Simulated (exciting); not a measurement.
Consider Nb2O5, space group C2/m.

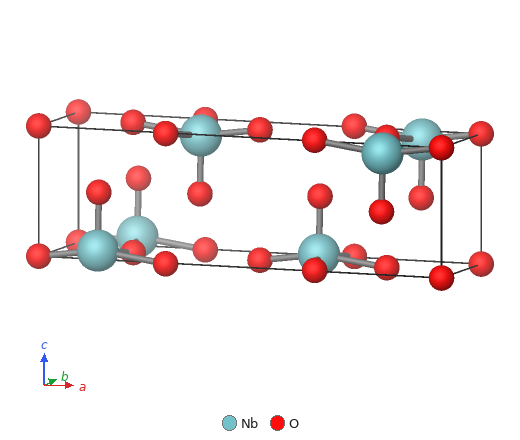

The structure (niobium teal, oxygen red). Bonds to atoms that aren't drawn are left out. Some periodic images of atoms are drawn too.

```xyz
7
Lattice="6.5037 -1.9294 0.0000 6.5037 1.9294 0.0000 -0.0588 0.0000 4.0182" Properties=species:S:1:pos:R:3 pbc="T T T"
Nb    1.9019    0.0000    0.2735
Nb   11.0468    0.0000    3.7447
O     4.0375    0.0000    3.9964
O     8.9111    0.0000    0.0218
O     0.0000    0.0000    0.0000
O     1.9083    0.0000    2.0719
O    11.0404    0.0000    1.9463
```

Absorber: atom 1, with 1 O at 1.80 Å, 1 O at 1.92 Å, 2 O at 2.01 Å and 2 O at 2.21 Å (distorted octahedral, site symmetry m). Method: exciting, all-electron LAPW+lo, LDA, exchange and screened direct term (singlet BSE), 3×3×3 shifted k points, 45 conduction bands, |G+q| up to 3 bohr⁻¹ (2 in the exchange term), full RPA screening with nempty = 75, Lorentzian half width 0.83 eV.

What does the Nb L₃ spectrum look like, and is there a bound core exciton?

Bound core exciton? Yes on this mesh: the first bright state (over 5 % of the brightest) lies at -2.70 eV from the Kohn–Sham onset and at -3.17 eV from the lowest bare transition of its own mesh. Maxima (height): -2.3 eV (1.00).

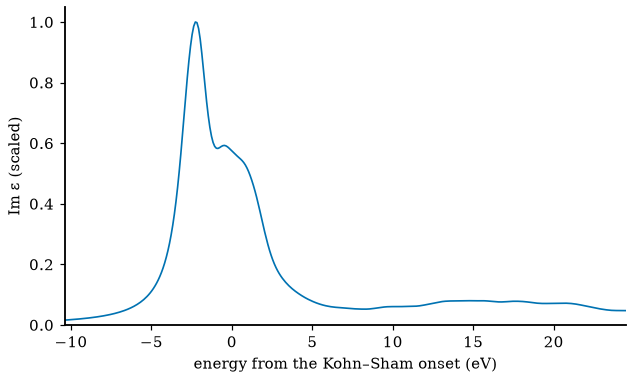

Energy from the Kohn–Sham onset, core level to the lowest empty state found on the meshes used; Im ε in relative units.

Binding energies aren't converged on 27 k points, and fine structure above the first lines is partly noise of the mesh. Exchange and the short-range direct term aren't converged in the kernel cutoff. The zero comes from the unshifted 4×4×3 ground-state mesh; it is exact only where the band minimum lies on that mesh. The conduction states carry no spin here, so the exchange coupling to the spinor core hole is only partly held. This core level is treated alone, with no coupling to its spin–orbit partner. The Kohn–Sham onset, 2315 eV, is no photon energy (tabulated edge of the element: 2371 eV): the scale needs a rigid shift. No quasiparticle correction widens the gap or stretches the bands. Vibrations and energy-dependent lifetimes are left out. The structure is a Materials Project entry, computed there, and may be a hypothetical form.

Wall times in the study that this comes from, which may hold more runs than are used here (exciting, LDA, LAPW, Nb2O5, 7 atoms), all on 4 MPI ranks of Arm Neoverse V2, shared host:

| run | k-mesh | empty bands | runs | wall time |
| --- | --- | --- | --- | --- |
| SCF | 4×4×3 | – | 2 | 4.2 to 4.5 min each |
| core-level BSE | 3×3×3 | 45 | 1 | 22 min |

Each time is that of one step. Some steps read the files of earlier runs, which need not all be listed here.

[Banner, clock and machine lines of the logs are left out without a mark of their own.]

[Logs are printed without paths, hosts, clocks, repeated set-up lines and the standing remarks that a program may print on its own settings, such as how far it seeks lower states.]

[Hosts, paths, dates, database ids (printed as entryN), source tags and the programs' standing remarks are cut or masked in the printed files.]
